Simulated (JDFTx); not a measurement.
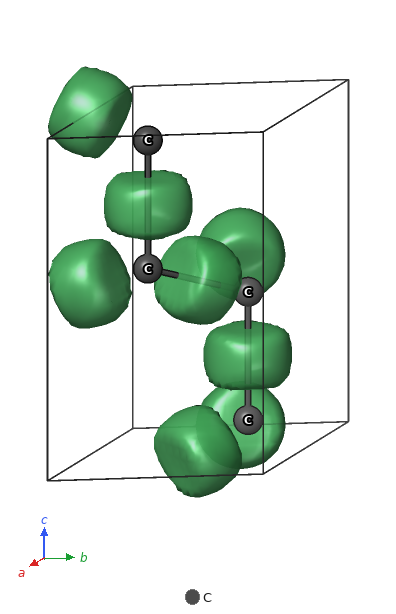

Figure. C. Isosurface of the ELF at 0.7 (green), seen slightly off an axis. Core shells and regions of very low density are left out. Sticks mark near contacts.

Space group P6₃/mmc.

Computed with JDFTx 1.7.0 (patched build), Kohn-Sham DFT of a periodic cell, PBEsol, SG15-PBE-1.2.

```
C
1.0
     2.52210    0.00000    0.00000
    -1.26105    2.18420    0.00000
     0.00000    0.00000    4.11860
C
4
Direct
  0.66667 0.33333 0.93750
  0.33333 0.66667 0.43750
  0.66667 0.33333 0.56250
  0.33333 0.66667 0.06250
```

> Where are the electrons localised?

The surface consists of eight regions between bonded C–C atoms (shared pairs), counted in one cell of 4 atoms. Regions shared between cells count once.

Values along the shortest contacts:
C–C (1.54 Å): the ELF peaks at about 0.95 between the atoms, as expected for localised, covalent bonding.

> Does the calculation make it a metal, or give it a gap?

It is gapped, with a Kohn–Sham gap of 3.5 eV on the k-point mesh, an upper bound to the gap of this method.

Run time: the PBEsol single point behind this (4 atoms in its input) took 44 s (wall time) on one thread of Arm Neoverse V1. Launch command: `jdftx -c 1 -i C.in -o C.out`. The host was shared with other jobs.
